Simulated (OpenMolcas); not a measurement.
# GaGeH5 (SMILES [GaH2][GeH3]): a chain of runs, part 3 of 3

OpenMolcas 26.06. Earlier steps stand in the parts before.

**6. An energy scan at MC-PDFT[tPBE](2,2)/ANO-RCC-VDZP (DKH2, RICD fitting) (run 5)**

Input file step5.input:

```
* GaGeH5 MC-PDFT
>>> EXPORT MOLCAS_PRINT=2
>>> COPY $CurrDir/step2.RasOrb $Project.RasOrb
>>> ForEach K in (1, 2, 3, 4, 5, 6, 7, 8, 9)

&gateway
  coord
  $CurrDir/point$K.xyz
  basis
  ANO-RCC-VDZP
  group
  NoSym
  ricd

&seward

&rasscf
  fileorb
  $Project.RasOrb
  spin
  1
  nactel
  2 0 0
  inactive
  33
  ras2
  2
  orblisting
  Nothing
  orbappear
  Compact

&mcpdft
  ksdft
  T:PBE
>>> EndDo
```

The run is started by

```console
$ export MOLCAS_MEM=1860
$ pymolcas step5.input > step5.log
```

Output:

```text
--- Start Module: gateway ---

                                              &GATEWAY

                       available to each process: 1.9 GB of memory, 1 thread

++    Symmetry information:
      ---------------------

                    Character Table for C1

                             E
                    a        1  x, y, xy, Rz, z, xz, Ry, yz, Rx, I
--

++    Basis set information:
      ----------------------

      Basis set label: GA.ANO-RCC...5S4P2D.

      Electronic valence basis set:
      ------------------
      Associated Effective Charge  31.000000 au
      Associated Actual Charge     31.000000 au
      Nuclear Model: Point charge

      Shell  nPrim  nBasis  Cartesian Spherical Contaminant
         s      20       5        X
         p      17       4        X
         d      11       2                 X

      Basis set label: GE.ANO-RCC...5S4P2D.

      Electronic valence basis set:
      ------------------
      Associated Effective Charge  32.000000 au
      Associated Actual Charge     32.000000 au
      Nuclear Model: Point charge

      Shell  nPrim  nBasis  Cartesian Spherical Contaminant
         s      20       5        X
         p      17       4        X
         d      11       2                 X

      Basis set label: H.ANO-RCC...2S1P.

      Electronic valence basis set:
      ------------------
      Associated Effective Charge   1.000000 au
      Associated Actual Charge      1.000000 au
      Nuclear Model: Point charge

      Shell  nPrim  nBasis  Cartesian Spherical Contaminant
         s       8       2        X
         p       4       1        X
--

++    Molecular structure info:
      -------------------------

                    ************************************************
                    **** Cartesian Coordinates / bohr, angstrom ****
                    ************************************************

     Center  Label                x              y              z                     x              y              z
        1      GA1             -0.523377      -2.757035       0.365981             -0.276959      -1.458960       0.193669
        2      GE2              0.694174       1.679097      -0.047491              0.367341       0.888540      -0.025131
        3      H3               1.001366      -4.448982       1.766894              0.529900      -2.354300       0.935000
        4      H4              -3.030098      -3.762558      -0.870277             -1.603459      -1.991060      -0.460531
        5      H5              -0.411883       2.944080      -2.423254             -0.217959       1.557940      -1.282331
        6      H6              -0.295854       3.175571       2.251361             -0.156559       1.680440       1.191369
        7      H7               3.581108       2.043247      -0.110230              1.895041       1.081240      -0.058331

                    ***************************************
                    *    InterNuclear Distances / bohr    *
                    ***************************************

               1 GA1           2 GE2           3 H3            4 H4            5 H5            6 H6
    1 GA1      0.000000
    2 GE2      4.618729        0.000000
    3 H3       2.673964        6.398415        0.000000
    4 H4       2.970365        6.645208        4.866062        0.000000
    5 H5       6.347832        2.909948        8.614638        7.365174        0.000000
    6 H6       6.229144        2.916215        7.749278        8.084452        4.681782        0.000000
    7 H7       6.333742        2.910487        7.233790        8.831371        4.701655        4.678686

               7 H7
    7 H7       0.000000

                    *******************************************
                    *    InterNuclear Distances / angstrom    *
                    *******************************************

               1 GA1           2 GE2           3 H3            4 H4            5 H5            6 H6
    1 GA1      0.000000
    2 GE2      2.444126        0.000000
    3 H3       1.415001        3.385895        0.000000
    4 H4       1.571849        3.516493        2.575009        0.000000
    5 H5       3.359128        1.539878        4.558670        3.897482        0.000000
    6 H6       3.296321        1.543194        4.100741        4.278108        2.477492        0.000000
    7 H7       3.351672        1.540163        3.827957        4.673360        2.488009        2.475854

               7 H7
    7 H7       0.000000

                    **************************************
                    *    Valence Bond Angles / degree    *
                    **************************************
                          Atom centers                 Phi
                      3 H3       1 GA1      4 H4       119.02
                      5 H5       2 GE2      6 H6       106.95
                      5 H5       2 GE2      7 H7       107.76
                      6 H6       2 GE2      7 H7       106.83
--

            Nuclear Potential Energy            295.94494234 au

--- Stop Module: gateway /rc=_RC_ALL_IS_WELL_ ---
--- Module gateway spent 3 seconds ---

--- Start Module: seward ---

                                              &SEWARD

                       available to each process: 1.9 GB of memory, 1 thread

[... 135 lines left out ...]
      Convergence after  8 iterations
[... 12 lines left out ...]
      conf/sym  11     Coeff  Weight
[... 14 lines left out ...]
      RASSCF energy for state  1                  -4042.06052384
[... 42 lines left out ...]
      Dipole Moment (debye):
[... 130 lines left out ...]
      Wave function energy weight                0.00
[... 254 lines left out ...]
      Nuclear repulsion energy =  294.59038126
[... 90 lines left out ...]
      printout of CI-coefficients larger than  0.05 for root  1
[... 9 lines left out ...]
      *                                                    Final results                                                     *
[... 19 lines left out ...]
::    RASSCF root number  1 Total energy:  -4042.06950699
[... 101 lines left out ...]
      Spin density orbitals for root   1 are written to the SPDORB.1 file
[... 117 lines left out ...]
      Total MCPDFT energy for state   1                                 -4044.93376825
[... 271 lines left out ...]
      Convergence after  8 iterations
[... 12 lines left out ...]
      conf/sym  11     Coeff  Weight
[... 14 lines left out ...]
      RASSCF energy for state  1                  -4042.06541331
[... 42 lines left out ...]
      Dipole Moment (debye):
[... 127 lines left out ...]
      Wave function energy weight                0.00
[... 253 lines left out ...]
      Nuclear repulsion energy =  292.05343992
[... 90 lines left out ...]
      printout of CI-coefficients larger than  0.05 for root  1
[... 9 lines left out ...]
      *                                                    Final results                                                     *
[... 19 lines left out ...]
::    RASSCF root number  1 Total energy:  -4042.04849944
[... 101 lines left out ...]
      Spin density orbitals for root   1 are written to the SPDORB.1 file
[... 117 lines left out ...]
      Total MCPDFT energy for state   1                                 -4044.91015291
[... 271 lines left out ...]
      Convergence after 12 iterations
[... 12 lines left out ...]
      conf/sym  11     Coeff  Weight
[... 14 lines left out ...]
      RASSCF energy for state  1                  -4042.02131360
[... 42 lines left out ...]
      Dipole Moment (debye):
[... 127 lines left out ...]
      Wave function energy weight                0.00
[... 253 lines left out ...]
      Nuclear repulsion energy =  289.17209950
[... 90 lines left out ...]
      printout of CI-coefficients larger than  0.05 for root  1
[... 9 lines left out ...]
      *                                                    Final results                                                     *
[... 19 lines left out ...]
::    RASSCF root number  1 Total energy:  -4041.99223287
[... 101 lines left out ...]
      Spin density orbitals for root   1 are written to the SPDORB.1 file
[... 117 lines left out ...]
      Total MCPDFT energy for state   1                                 -4044.84972699
[... 271 lines left out ...]
      Convergence after 13 iterations
[... 12 lines left out ...]
      conf/sym  11     Coeff  Weight
[... 14 lines left out ...]
      RASSCF energy for state  1                  -4041.96994885
[... 42 lines left out ...]
      Dipole Moment (debye):
[... 127 lines left out ...]
      Wave function energy weight                0.00
[... 253 lines left out ...]
      Nuclear repulsion energy =  286.60321092
[... 90 lines left out ...]
      printout of CI-coefficients larger than  0.05 for root  1
[... 9 lines left out ...]
      *                                                    Final results                                                     *
[... 19 lines left out ...]
::    RASSCF root number  1 Total energy:  -4041.95759353
[... 101 lines left out ...]
      Spin density orbitals for root   1 are written to the SPDORB.1 file
[... 117 lines left out ...]
      Total MCPDFT energy for state   1                                 -4044.80908045
[... 271 lines left out ...]
      Convergence after 10 iterations
[... 12 lines left out ...]
      conf/sym  11     Coeff  Weight
[... 14 lines left out ...]
      RASSCF energy for state  1                  -4041.95378773
[... 42 lines left out ...]
      Dipole Moment (debye):
[... 44 lines left out ...]
      NBO located      1.000 non-bonded electrons on atom GA1
      NBO located      1.000 non-bonded electrons on atom GA1
      NBO located      1.000 non-bonded electrons on atom GA1
      NBO located      1.000 non-bonded electrons on atom GA1
      NBO located      1.000 non-bonded electrons on atom GA1
      NBO located      1.000 non-bonded electrons on atom GA1
      NBO located      1.010 non-bonded electrons on atom GE2
      NBO located      1.004 non-bonded electrons on atom GE2
      NBO located      1.003 non-bonded electrons on atom GE2
      NBO located      0.998 non-bonded electrons on atom GE2
      NBO located      0.998 non-bonded electrons on atom GE2
      NBO located      0.999 non-bonded electrons on atom GE2
      NBO located      1.000 non-bonded electrons on atom GE2
      NBO located      1.000 non-bonded electrons on atom GE2
      NBO located      1.000 non-bonded electrons on atom GE2
      NBO located      1.000 non-bonded electrons on atom GE2
      NBO located      1.000 non-bonded electrons on atom GE2
      NBO located      1.000 non-bonded electrons on atom GE2
      NBO located      1.000 non-bonded electrons on atom GE2
      NBO located      1.000 non-bonded electrons on atom GE2
      The remaining    8.492 electrons are to be considered as diffuse
--

--

      Average orbitals are written to the RASORB file
      Natural orbitals for root   1 are written to the RASORB.1 file
      Spin density orbitals for root   1 are written to the SPDORB.1 file

--- Stop Module: rasscf /rc=_RC_ALL_IS_WELL_ ---
--- Module rasscf spent 2 seconds ---

--- Start Module: mcpdft ---

                                              &MCPDFT

                       available to each process: 1.9 GB of memory, 1 thread

 ###############################################################################
 ###    WARNING: Deprecation warning: KSDF should be replaced                ###
 ###    with FUNC keyword                                                    ###
 ###############################################################################

++    Wave function specifications:
      -----------------------------

      Number of closed shell electrons          66
      Number of electrons in active shells       2
      Max number of holes in RAS1 space          0
      Max nr of electrons in RAS3 space          0
      Number of inactive orbitals               33
      Number of active orbitals                  2
      Number of secondary orbitals              44
      Spin quantum number                      0.0
      State symmetry                             1
      Number of CSFs                             3
      Number of RASSCF root(s) available         1
--

++    Orbital specifications:
      -----------------------

      Symmetry species                           1
                                                 a
      Frozen orbitals                            0
      Inactive orbitals                         33
      Active orbitals                            2
      RAS1 orbitals                              0
      RAS2 orbitals                              2
      RAS3 orbitals                              0
      Secondary orbitals                        44
      Deleted orbitals                           0
      Number of basis functions                 79
--

++    MCPDFT specifications:
      ----------------------

      Cholesky decomposition                     On
      Type of calculation                        MC-PDFT
      On-Top Functional                          T:PBE
      Exchange scaling factor                    1.00
      Correlation scaling factor                 1.00
      Wave function energy weight                0.00
--

      Numerical integration parameters
      --------------------------------
      Radial quadrature type:                         MHL
      Size of radial grid:                            75
      Lebedev angular grid:                           29
      Angular grid pruned with the crowding factor:  3.00E+00
                                 and fading factor:  6.00E+00
      Screening threshold for integral computation:   1.00E-11
      Radial quadrature accuracy:                     1.00E-25
      Maximum batch size:                             128
      AO values are stored on disk

++    DFT functional specifications:
      ------------------------------
      Using Libxc version: 6.2.2
      Please cite the following reference:
      S. Lehtola, C. Steigemann, M. J.T. Oliveira, and M. A.L. Marques.,  SoftwareX 7, 1–5 (2018) doi:10.1016/j.softx.2017.11.002

      * Perdew, Burke & Ernzerhof
        - J. P. Perdew, K. Burke, and M. Ernzerhof.,  Phys. Rev. Lett. 77, 3865 (1996) doi:10.1103/PhysRevLett.77.3865
        - J. P. Perdew, K. Burke, and M. Ernzerhof.,  Phys. Rev. Lett. 78, 1396 (1997) doi:10.1103/PhysRevLett.78.1396
      * Perdew, Burke & Ernzerhof
        - J. P. Perdew, K. Burke, and M. Ernzerhof.,  Phys. Rev. Lett. 77, 3865 (1996) doi:10.1103/PhysRevLett.77.3865
        - J. P. Perdew, K. Burke, and M. Ernzerhof.,  Phys. Rev. Lett. 78, 1396 (1997) doi:10.1103/PhysRevLett.78.1396
--
   File JOBOLD not found -- use JOBIPH.
      The MO-coefficients are taken from the file:
      JOBIPH
 Reference MC-SCF energies taken from JOBIPH

++    MC-PDFT RESULTS, STATE 0001
      ---------------------------

      MCSCF reference energy                                            -4041.95378773

      Integrated total density:                                                 68.000
      Integrated alpha density before functional transformation:                34.000
      Integrated  beta density before functional transformation:                34.000
      Integrated alpha density  after functional transformation:                34.979
      Integrated  beta density  after functional transformation:                33.021
      Integrated alpha tau     before functional transformation:                 0.000
      Integrated  beta tau     before functional transformation:                 0.000
      Integrated alpha tau      after functional transformation:                 0.000
      Integrated  beta tau      after functional transformation:                 0.000
      NOTE:
      Densities after transformation are intermediate quantities
      and should not be interpreted as real spin densities

      Exchange energy scaling factor                                          1.000000
      Correlation energy scaling factor                                       1.000000

      Integrated alpha exchange energy                                      -77.633837
      Integrated beta  exchange energy                                      -76.996429
      Integrated  correlation   energy                                       -3.118212

      Nuclear Repulsion energy                                            285.24912911
      CASSCF contribution energy                                        -3887.05689892
      On-top energy                                                      -157.74847823

      Total MCPDFT energy for state   1                                 -4044.80537716
--

::    MCPDFT root number  1 Total energy:  -4044.80537716

--- Stop Module: mcpdft /rc=_RC_ALL_IS_WELL_ ---
--- Module mcpdft spent 1 second ---

>>> END FOREACH

.##################.
.# Happy landing! #.
.##################.

    Timing: Wall=94.66 User=84.53 System=10.00
```

Wall time 95 s (1 thread of Arm Neoverse V1, shared host); peak memory 0.27 GiB.

The scan, from its lowest point:

| H3–Ga1 (Å) | energy (kJ/mol) |
| --- | --- |
| 1.415 | 17.9 |
| 1.572 | 0.0 |
| 1.729 | 14.2 |
| 1.965 | 62.0 |
| 2.279 | 137.6 |
| 2.672 | 220.7 |
| 3.144 | 288.1 |
| 3.773 | 327.4 |
| 4.716 | 337.1 |

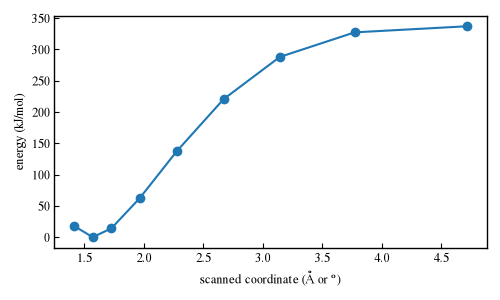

Energy along the scan.

**7. Results**

This closing draws on all 3 parts.

```
                                                         quantity           value
                               run 1, HF/ANO-RCC-MB: total energy  -4041.98071 Eh
                              run 1, HF/ANO-RCC-MB: dipole moment          0.57 D
                                run 1, HF/ANO-RCC-MB: HOMO energy       -10.72 eV
                                run 1, HF/ANO-RCC-MB: LUMO energy         0.31 eV
                              run 1, HF/ANO-RCC-MB: HOMO–LUMO gap        11.03 eV
                    run 2, CASSCF(2,2)/ANO-RCC-VDZP: total energy  -4042.06951 Eh
  run 2, CASSCF(2,2)/ANO-RCC-VDZP: dipole moment (CASSCF density)          0.65 D
       run 3, CASPT2(2,2)/ANO-RCC-VDZP: lowest energy of the scan  -4042.61930 Eh
    run 4, SC-NEVPT2(2,2)/ANO-RCC-VDZP: lowest energy of the scan  -4042.61581 Eh
run 5, MC-PDFT[tPBE](2,2)/ANO-RCC-VDZP: lowest energy of the scan  -4044.93377 Eh
```

In words: Mulliken charges (run 2, CASSCF(2,2)/ANO-RCC-VDZP) run from -0.25 on H4 to +0.58 on Ga1.
